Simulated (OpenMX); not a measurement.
```cif
data_structure
_symmetry_space_group_name_H-M 'P 1'
_symmetry_Int_Tables_number 1
_cell_length_a 4.5693
_cell_length_b 4.5693
_cell_length_c 4.5693
_cell_angle_alpha 60.000
_cell_angle_beta 60.000
_cell_angle_gamma 60.000
_cell_volume 67.46
loop_
_atom_site_label
_atom_site_type_symbol
_atom_site_fract_x
_atom_site_fract_y
_atom_site_fract_z
_atom_site_occupancy
Pb1 Pb 0.00462 0.99209 0.99531 1
Te1 Te 0.49508 0.50633 0.49049 1
```

Space group P1; changed on purpose from its base cell (atoms moved at random by about 0.05 A); computed pressure about 3 GPa in this cell.

Level of theory: Kohn-Sham DFT of a periodic cell, PBE, OpenMX 2013 PBE set (OpenMX).

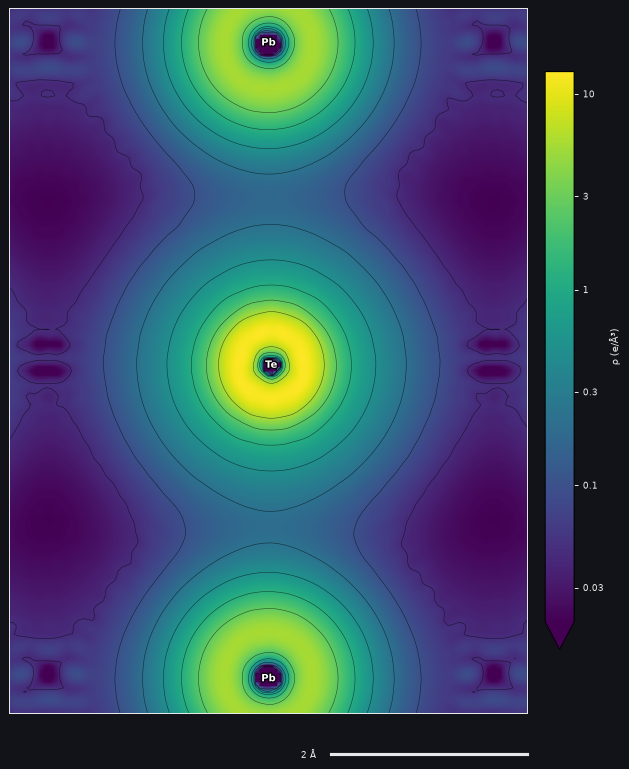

TePb. Valence charge density (pseudo) on the (101̄) plane of the conventional cell.

The density is the valence pseudo-density of a pseudopotential calculation; it isn't the true density close to the nuclei.

Q: Read the bonding off the picture.

A:
- The section cuts through Pb and Te sites.
- Te–Pb (3.18 Å): ρ is about 0.21 e/Å³ halfway.
- Between the atoms the lowest density in this plane is 0.006 e/Å³.

Run time: the PBE single point behind this (2 atoms in its input) took 4.2 min (wall time) on one thread of Intel Xeon Platinum 8259CL (Skylake/Cascade Lake). Command: `openmx TePb.dat -nt 1 > TePb.std`. The host was shared, so the time is rough.
